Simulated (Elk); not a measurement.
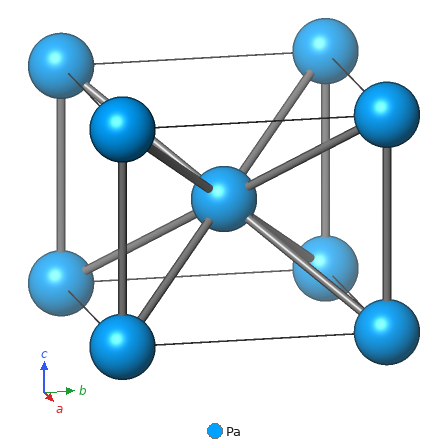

System: Pa, space group I4/mmm (No. 139). The picture shows the conventional cell.

Starting cell:
```xyz
1
Lattice="-1.9625 1.9625 1.6190 1.9625 -1.9625 1.6190 1.9625 1.9625 -1.6190" Properties=species:S:1:pos:R:3 pbc="T T T"
Pa    0.0000    0.0000    0.0000
```

Method: all-electron LAPW DFT, no spin polarisation; energies at scaled volumes of the given cell, shape and fractions fixed, counted from the fit's minimum, third-order Birch-Murnaghan fit (Elk 11.2.3 (patched build)). Level: PBE.

- k mesh: 11×11×11
- occupations: Fermi–Dirac
- smearing width: 0.05 eV
- potentials: APW+lo
- program settings: rgkmax 8

Describe the result: the energy against volume. The volume takes the values 23.94, 24.44, 24.94, 25.44, 25.94, 26.44 Å³/atom.

A third-order Birch–Murnaghan fit gives V0 = 26.21 Å³/atom, B0 = 112 GPa and B′ = 3.8. The energy falls from 79.14 meV/atom at volume 23.94 Å³/atom to 0.64 meV/atom at 26.44 Å³/atom.

| volume (Å³/atom) | energy (meV/atom) |
| --- | --- |
| 23.94 | 79.14 |
| 24.44 | 46.76 |
| 24.94 | 23.12 |
| 25.44 | 8.30 |
| 25.94 | 1.10 |
| 26.44 | 0.64 |

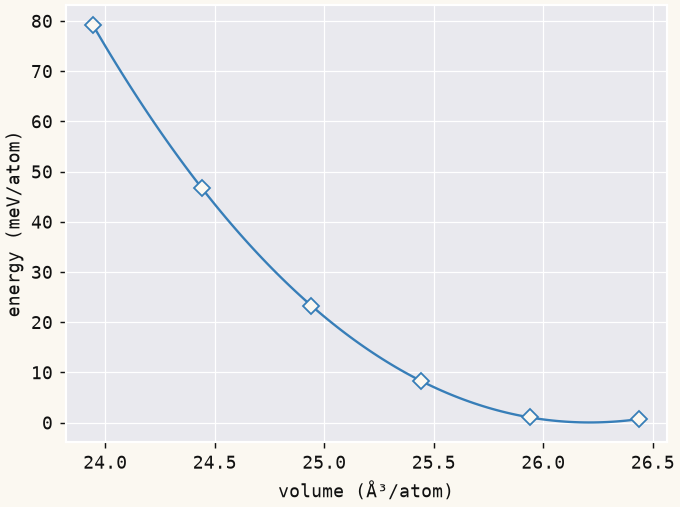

Caveats: basis light for moduli; spin-orbit coupling left out, heavy elements; shape and atomic fractions are frozen while scaling, which makes layered, chain and framework solids too stiff.

Timing: the PBE single point behind this took 3.6 min of wall time on 2 threads of Arm Neoverse N1. Launch command: `OMP_NUM_THREADS=2 elk`. The host was shared with other jobs, which can slow a run.
